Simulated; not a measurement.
**Pd on Cu (Copper) (111)**

The task, for Cu (Copper): find where and how strongly Pd adsorbs.

Method: DFT RPBE, scalar-relativistic, plane waves, PAW.

2 further runs of the same task are left out: 2 set aside as unsound or not needed.

**1. Starting point**

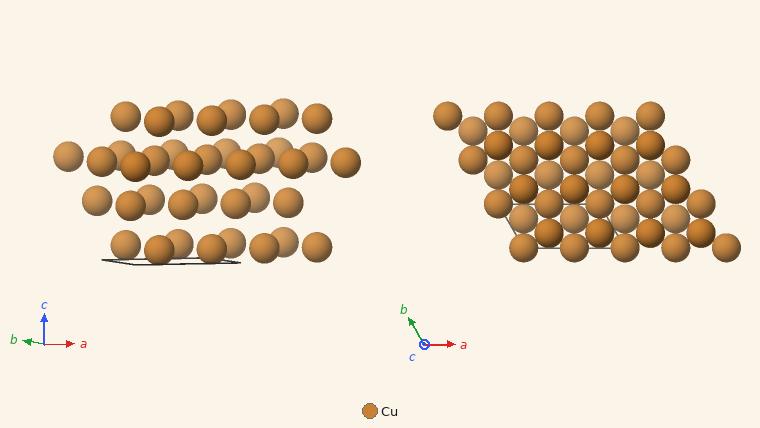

The starting structure, seen from the side (left, normal up) and from above (right) (copper orange; 2×3 surface cells (two deep in side views), with atoms on the cell's edges repeated; the outline under the slab is one cell, and the vacuum is left out).

Structure file:

```cif
data_structure
_symmetry_space_group_name_H-M 'Cm'
_symmetry_Int_Tables_number 8
_cell_length_a 4.4988
_cell_length_b 2.5974
_cell_length_c 23.3622
_cell_angle_alpha 90.000
_cell_angle_beta 90.000
_cell_angle_gamma 90.000
_cell_volume 272.99
loop_
_atom_site_label
_atom_site_type_symbol
_atom_site_symmetry_multiplicity
_atom_site_Wyckoff_symbol
_atom_site_fract_x
_atom_site_fract_y
_atom_site_fract_z
_atom_site_occupancy
Cu1 Cu 2 a 0.16667 0.50000 0.36384 1
Cu2 Cu 2 a 0.33333 0.00000 0.45461 1
Cu3 Cu 2 a 0.00344 0.00000 0.54469 1
Cu4 Cu 2 a 0.17118 0.50000 0.63447 1
```

Planes are indexed in the bulk's conventional cell (Fm-3m (No. 225)), a = 3.673 Å, b = 3.673 Å, c = 3.673 Å, α = 90.00°, β = 90.00°, γ = 90.00°.

It is a (111) slab, 6.4 Å thick as cut, with 17 Å of vacuum, in a 2×1 surface cell; its outer planes are Cu (top) and Cu (bottom). An earlier relaxation, lower half held, gave -53041.2939 eV, work function 4.64 eV.

**2. Start: Pd, top (Cu)**

The cell repeats along c, and a dipole correction in the vacuum removes the field between the copies.

Input file input.yaml:

```yaml
crystal:
  lattice:
    - [5.1947230328, 0.0, 0.0]
    - [-1.2986807582, 2.249381056, 0.0]
    - [0.0, 0.0, 25.3622103927]
  atoms:
    - { symbol: Cu, position: [0.3333333333, 0.3333333333, 0.3351442902] }
    - { symbol: Cu, position: [0.8333333333, 0.3333333333, 0.3351442902] }
    - { symbol: Cu, position: [0.6666666667, 0.6666666667, 0.41876227] }
    - { symbol: Cu, position: [0.1666666667, 0.6666666667, 0.41876227] }
    - { symbol: Cu, position: [0.0022504219, 0.0068873062, 0.5017386774] }
    - { symbol: Cu, position: [0.5022504219, 0.0068873062, 0.5017386774] }
    - { symbol: Cu, position: [0.3361252179, 0.3423569626, 0.5844350212] }
    - { symbol: Cu, position: [0.8361252179, 0.3423569626, 0.5844350212] }
    - { symbol: Pd, position: [0.3361252179, 0.3423569626, 0.6916811941] }
basis:
  ecutwfc: 420
kpoints:
  mp_grid: { grid: [7, 13, 1] }
hamiltonian:
  xc: rpbe
scf:
  occupations: { method: gaussian, width: 0.1 }
output:
  forces: true
  eigenvalues: true
  write_density: true
  write_potential: true
  elf: true
  volumetric_format: npy
relax:
  adjacent_minimum: "off"
  f_tol: 0.03
  max_steps: 70
  constraints: [{ sites: [0, 1, 2, 3] }]
efield:
  axis: 3
  dipole_correction: true
```

Command:

```sh
$ dft run input.yaml --threads 2 --pin off --max-ram 5120MiB --backend cpu --events-out ev --progress --plain --runs-dir out
```

Log:

```text
Warning: RAYON_NUM_THREADS=2 ignored (pool sized by the plan → 2); use --threads N
Engine: dft, x86_64-unknown-linux-gnu
Pseudopotentials: kind: paw
Pseudopotential: Cu, paw, valence charge 19, recommended cutoff 420 eV (normal), Cu.paw
Pseudopotential: Pd, paw, valence charge 18, recommended cutoff 420 eV (normal), Pd.paw
Functional definition: RPBE
  parameter kappa = 0.804
  parameter beta = 0.06672455060314922
  exchange = rpbe_x(kappa = kappa, mu = beta*pi^2/3)
  correlation = pbe_c(beta = beta)
Crystal: 9 atoms, lattice volume = 296.355 Å³
Basis set: ecut = 420 eV, 5819 PW (Γ), exchange–correlation on 72×36×360 points (8 copies of the dense FFT grid, shifted against one another)
Bands: 102, of which v1, the nominal top of the filled ones, is band 85 counted from 1 (84 counted from 0)
Symmetry: 1 space group operations
Space group: P1 (ITA 1), of the structure as read, at distance tolerance 6.7e-5 Å
k-points: 46 of 91 (time reversal used)
Non-local potential: Cu, projectors of the file, l = 0: 3, l = 1: 2, l = 2: 3, l = 3: 1
Non-local potential: Pd, projectors of the file, l = 0: 2, l = 1: 2, l = 2: 2, l = 3: 1
PAW form: soft (Blöchl's): semilocal exchange-correlation on the pseudo side does not see the compensation charge
PAW frozen core: Cu, regenerated for the run's functional, and the local potential with it (the file was generated under x = pbe(κ = 0.804, μ = 0.2195149727645171), c = pbe(β = 0.06672455060314922))
PAW frozen core: Pd, regenerated for the run's functional, and the local potential with it (the file was generated under x = pbe(κ = 0.804, μ = 0.2195149727645171), c = pbe(β = 0.06672455060314922))
PAW one-centre angular grid: Cu, 590 points (default); XC on 64 Gauss nodes
PAW one-centre angular grid: Pd, 590 points (default); XC on 64 Gauss nodes
Initial density: superposition of atomic densities (neutral atoms: chi_scale 0, normalization atom), corrected by the library's trained network
Initial wavefunctions: pseudopotential atomic-orbital guess
Functional: x = rpbe, c = pbe(β = 0.06672455060314922)
SCF iter   1: F=—  HF=-60020.790352 eV  |F-HF|=—  |Δ(HF+E_count)|=         —  Δρ=7.27e-3  dr2=1.11e0  ethr=1.77e-3  p=0.027 e·Å  D=1.68e-2 V/Å  ΔV_dip=-0.43 eV  dr2_dipole=4.92e-1  V_vac-E_F(+/−)=4.33/4.75 eV  ⟨swp⟩=6.9  Hψ=18934  notcnv=0  defer=186
efield: sawtooth ramp at fractional position 0.9634 (placed from the atoms, in the widest stretch of the axis that holds none; the zero of the levels goes with the place), width 0.1000; the density the first Hamiltonian is built on has a dipole p = 0.027 e·Å; the dipole correction subtracts the counter field D = 1.68e-2 V/Å, which shifts the + side's vacuum level by -0.43 eV against the − side's; the planar-averaged density in the ramp window peaks in size at 8.0e-5 e/Å³
preconditioner: auto → LDOS  [metal: Δε(μ)=0.002 eV  Ē_g=7.649 eV  σ=0.100 eV  W_gap=0.01  n_scr=64 (ndim 8)  ℏωp=21.4 eV  f_vac=0.552  D(μ)=6.41/eV (n_scr^D=36)  β→1.0]
SCF iter   2: F=—  HF=-60020.893285 eV  |F-HF|=—  |Δ(HF+E_count)|=   1.03e-1  Δρ=1.78e-2  dr2=5.28e-1  ethr=6.51e-4  p=0.002 e·Å  D=1.02e-3 V/Å  ΔV_dip=-0.03 eV  dr2_dipole=2.32e-3  V_vac-E_F(+/−)=4.57/4.60 eV  ⟨swp⟩=2.1  Hψ=7770  notcnv=0  defer=511
SCF iter   3: F=—  HF=-60020.811502 eV  |F-HF|=—  |Δ(HF+E_count)|=   8.18e-2  Δρ=1.01e-2  dr2=1.74e-1  ethr=3.11e-4  p=0.005 e·Å  D=2.82e-3 V/Å  ΔV_dip=-0.07 eV  dr2_dipole=1.20e-3  V_vac-E_F(+/−)=4.56/4.63 eV  ⟨swp⟩=2.0  Hψ=5925  notcnv=0  defer=511
SCF iter   4: F=—  HF=-60020.774369 eV  |F-HF|=—  |Δ(HF+E_count)|=   3.71e-2  Δρ=8.84e-4  dr2=4.68e-3  ethr=1.03e-4  p=0.009 e·Å  D=5.44e-3 V/Å  ΔV_dip=-0.14 eV  dr2_dipole=1.09e-3  V_vac-E_F(+/−)=4.53/4.67 eV  ⟨swp⟩=2.0  Hψ=6597  notcnv=0  defer=511
SCF iter   5: F=—  HF=-60020.774224 eV  |F-HF|=—  |Δ(HF+E_count)|=   1.45e-4  Δρ=3.18e-4  dr2=4.60e-4  ethr=2.75e-6  p=0.008 e·Å  D=4.95e-3 V/Å  ΔV_dip=-0.13 eV  dr2_dipole=4.03e-5  V_vac-E_F(+/−)=4.55/4.67 eV  ⟨swp⟩=2.0  Hψ=7176  notcnv=0  defer=469
SCF iter   6: F=—  HF=-60020.774347 eV  |F-HF|=—  |Δ(HF+E_count)|=   1.23e-4  Δρ=1.67e-4  dr2=8.14e-5  ethr=2.70e-7  p=0.008 e·Å  D=4.72e-3 V/Å  ΔV_dip=-0.12 eV  dr2_dipole=1.85e-5  V_vac-E_F(+/−)=4.56/4.68 eV  ⟨swp⟩=2.0  Hψ=6370  notcnv=0  defer=469
SCF iter   7: F=—  HF=-60020.774377 eV  |F-HF|=—  |Δ(HF+E_count)|=   2.93e-5  Δρ=6.03e-5  dr2=2.32e-5  ethr=1.32e-8  p=0.008 e·Å  D=4.70e-3 V/Å  ΔV_dip=-0.12 eV  dr2_dipole=9.16e-6  V_vac-E_F(+/−)=4.56/4.68 eV  ⟨swp⟩=22.3  Hψ=55149  notcnv=0
SCF iter   8: F=-60020.774379 eV  HF=-60020.774384 eV  |F-HF|=4.17e-6  |Δ(HF+E_count)|=   6.97e-6  Δρ=3.21e-5  dr2=6.36e-6  ethr=1.32e-8  p=0.008 e·Å  D=4.70e-3 V/Å  ΔV_dip=-0.12 eV  dr2_dipole=2.07e-6  V_vac-E_F(+/−)=4.56/4.68 eV  ⟨swp⟩=15.3  Hψ=46271  notcnv=0
SCF 1 converged in 8 iterations: F = -60020.774379 eV  dr2 = 6.36e-6
relax step   1: F+E_penalty+E_count = -60020.77437943 eV  Δ(F+E_penalty+E_count) = +0.000e0 eV  max|allowed force component| = 9.675e-1 eV/Å  Δτ_max = 0.0000 Å  (8 SCF iters, dr2 threshold 2.25e-5 eV, accepted)
[... from here on, the SCF cycles and remarks between the steps are left out ...]
relax step   2: F+E_penalty+E_count = -60020.95730942 eV  Δ(F+E_penalty+E_count) = -1.829e-1 eV  max|allowed force component| = 4.907e-1 eV/Å  Δτ_max = 0.1949 Å  (7 SCF iters, dr2 threshold 5.85e-5 eV, accepted)
relax step   3: F+E_penalty+E_count = -60021.04099737 eV  Δ(F+E_penalty+E_count) = -8.369e-2 eV  max|allowed force component| = 7.088e-1 eV/Å  Δτ_max = 0.1950 Å  (8 SCF iters, dr2 threshold 1.51e-5 eV, accepted)
relax step   4: F+E_penalty+E_count = -60021.13517505 eV  Δ(F+E_penalty+E_count) = -9.418e-2 eV  max|allowed force component| = 2.234e-1 eV/Å  Δτ_max = 0.2000 Å  (9 SCF iters, dr2 threshold 1.00e-4 eV, accepted)
relax step   5: F+E_penalty+E_count = -60021.18592815 eV  Δ(F+E_penalty+E_count) = -5.075e-2 eV  max|allowed force component| = 3.509e-1 eV/Å  Δτ_max = 0.1943 Å  (11 SCF iters, dr2 threshold 4.95e-6 eV, accepted)
relax step   6: F+E_penalty+E_count = -60021.22901149 eV  Δ(F+E_penalty+E_count) = -4.308e-2 eV  max|allowed force component| = 1.949e-1 eV/Å  Δτ_max = 0.1951 Å  (7 SCF iters, dr2 threshold 1.22e-5 eV, accepted)
relax step   7: F+E_penalty+E_count = -60021.27782627 eV  Δ(F+E_penalty+E_count) = -4.881e-2 eV  max|allowed force component| = 1.182e-1 eV/Å  Δτ_max = 0.2000 Å  (7 SCF iters, dr2 threshold 1.17e-5 eV, accepted)
relax step   8: F+E_penalty+E_count = -60021.31911557 eV  Δ(F+E_penalty+E_count) = -4.129e-2 eV  max|allowed force component| = 1.705e-1 eV/Å  Δτ_max = 0.1953 Å  (11 SCF iters, dr2 threshold 4.31e-6 eV, accepted)
relax step   9: F+E_penalty+E_count = -60021.35666806 eV  Δ(F+E_penalty+E_count) = -3.755e-2 eV  max|allowed force component| = 1.637e-1 eV/Å  Δτ_max = 0.2000 Å  (8 SCF iters, dr2 threshold 1.07e-5 eV, accepted)
relax step  10: F+E_penalty+E_count = -60021.39402206 eV  Δ(F+E_penalty+E_count) = -3.735e-2 eV  max|allowed force component| = 1.539e-1 eV/Å  Δτ_max = 0.1950 Å  (7 SCF iters, dr2 threshold 2.47e-5 eV, accepted)
relax step  11: F+E_penalty+E_count = -60021.42186075 eV  Δ(F+E_penalty+E_count) = -2.784e-2 eV  max|allowed force component| = 9.716e-2 eV/Å  Δτ_max = 0.1992 Å  (8 SCF iters, dr2 threshold 2.09e-5 eV, accepted)
relax step  12: F+E_penalty+E_count = -60021.43950252 eV  Δ(F+E_penalty+E_count) = -1.764e-2 eV  max|allowed force component| = 6.380e-2 eV/Å  Δτ_max = 0.2000 Å  (10 SCF iters, dr2 threshold 3.76e-6 eV, accepted)
relax step  13: F+E_penalty+E_count = -60021.45879256 eV  Δ(F+E_penalty+E_count) = -1.929e-2 eV  max|allowed force component| = 8.222e-2 eV/Å  Δτ_max = 0.1950 Å  (10 SCF iters, dr2 threshold 1.62e-6 eV, accepted)
relax step  14: F+E_penalty+E_count = -60021.47613521 eV  Δ(F+E_penalty+E_count) = -1.734e-2 eV  max|allowed force component| = 1.109e-1 eV/Å  Δτ_max = 0.1957 Å  (10 SCF iters, dr2 threshold 2.91e-6 eV, accepted)
relax step  15: F+E_penalty+E_count = -60021.49003348 eV  Δ(F+E_penalty+E_count) = -1.390e-2 eV  max|allowed force component| = 2.094e-2 eV/Å  Δτ_max = 0.2000 Å  (7 SCF iters, dr2 threshold 1.23e-5 eV, accepted)
iter 1 solved again at ethr=5.66e-9 eV; its pass at ethr=3.10e-3 eV (dr2=9.62e-6 eV) is discarded
SCF iter   1: F=—  HF=-60021.490040 eV  |F-HF|=—  |Δ(HF+E_count)|=         —  Δρ=7.38e-5  dr2=9.62e-6  ethr=5.66e-9  p=0.017 e·Å  D=1.04e-2 V/Å  ΔV_dip=-0.26 eV  dr2_dipole=1.50e-7  V_vac-E_F(+/−)=4.41/4.68 eV  ⟨swp⟩=1.0  Hψ=11224  notcnv=0
efield: sawtooth ramp at fractional position 0.9634 (handed on by an earlier solve), width 0.1000; the density the first Hamiltonian is built on has a dipole p = 0.017 e·Å; the dipole correction subtracts the counter field D = 1.04e-2 V/Å, which shifts the + side's vacuum level by -0.26 eV against the − side's; the planar-averaged density in the ramp window peaks in size at 3.1e-5 e/Å³
preconditioner: auto → LDOS  [metal: Δε(μ)=0.017 eV  Ē_g=7.818 eV  σ=0.100 eV  W_gap=0.09  n_scr=64 (ndim 8)  ℏωp=21.4 eV  f_vac=0.570  D(μ)=4.70/eV (n_scr^D=26)  β→1.0]
SCF iter   2: F=—  HF=-60021.490053 eV  |F-HF|=—  |Δ(HF+E_count)|=   1.26e-5  Δρ=1.86e-4  dr2=5.99e-5  ethr=5.66e-9  p=0.017 e·Å  D=1.03e-2 V/Å  ΔV_dip=-0.26 eV  dr2_dipole=4.90e-10  V_vac-E_F(+/−)=4.42/4.68 eV  ⟨swp⟩=2.1  Hψ=7935  notcnv=0
SCF iter   3: F=—  HF=-60021.490042 eV  |F-HF|=—  |Δ(HF+E_count)|=   1.11e-5  Δρ=2.67e-5  dr2=1.38e-6  ethr=5.66e-9  p=0.017 e·Å  D=1.03e-2 V/Å  ΔV_dip=-0.26 eV  dr2_dipole=8.96e-9  V_vac-E_F(+/−)=4.42/4.68 eV  ⟨swp⟩=2.0  Hψ=7923  notcnv=0
SCF iter   4: F=—  HF=-60021.490042 eV  |F-HF|=—  |Δ(HF+E_count)|=   1.51e-7  Δρ=2.73e-5  dr2=1.33e-6  ethr=8.11e-10  p=0.017 e·Å  D=1.03e-2 V/Å  ΔV_dip=-0.26 eV  dr2_dipole=1.24e-8  V_vac-E_F(+/−)=4.42/4.68 eV  ⟨swp⟩=2.0  Hψ=7961  notcnv=0
iter 5 did not close the SCF: its close was put off until two iterations running show no level that it waits for move by more than its bar (scf_convergence_deferred on its scf_iter line)
SCF iter   5: F=-60021.490042 eV  HF=-60021.490042 eV  |F-HF|=6.72e-8  |Δ(HF+E_count)|=   1.73e-7  Δρ=4.29e-6  dr2=5.08e-8  ethr=5.88e-11  p=0.017 e·Å  D=1.03e-2 V/Å  ΔV_dip=-0.26 eV  dr2_dipole=1.88e-10  V_vac-E_F(+/−)=4.42/4.68 eV  ⟨swp⟩=13.4  Hψ=39995  notcnv=0
iter 6 did not close the SCF: its close was put off until two iterations running show no level that it waits for move by more than its bar (scf_convergence_deferred on its scf_iter line)
SCF iter   6: F=-60021.490042 eV  HF=-60021.490042 eV  |F-HF|=4.02e-8  |Δ(HF+E_count)|=   6.09e-8  Δρ=2.53e-6  dr2=1.46e-8  ethr=2.99e-11  p=0.017 e·Å  D=1.03e-2 V/Å  ΔV_dip=-0.26 eV  dr2_dipole=1.18e-10  V_vac-E_F(+/−)=4.42/4.68 eV  ⟨swp⟩=9.8  Hψ=33523  notcnv=0
```

It took 66 min on 2 threads of Intel Xeon at 2.50GHz (Skylake/Cascade Lake), shared host.

Time ran out before the run ended; nothing from it is used below.

(Continued in part 2 of 3.)
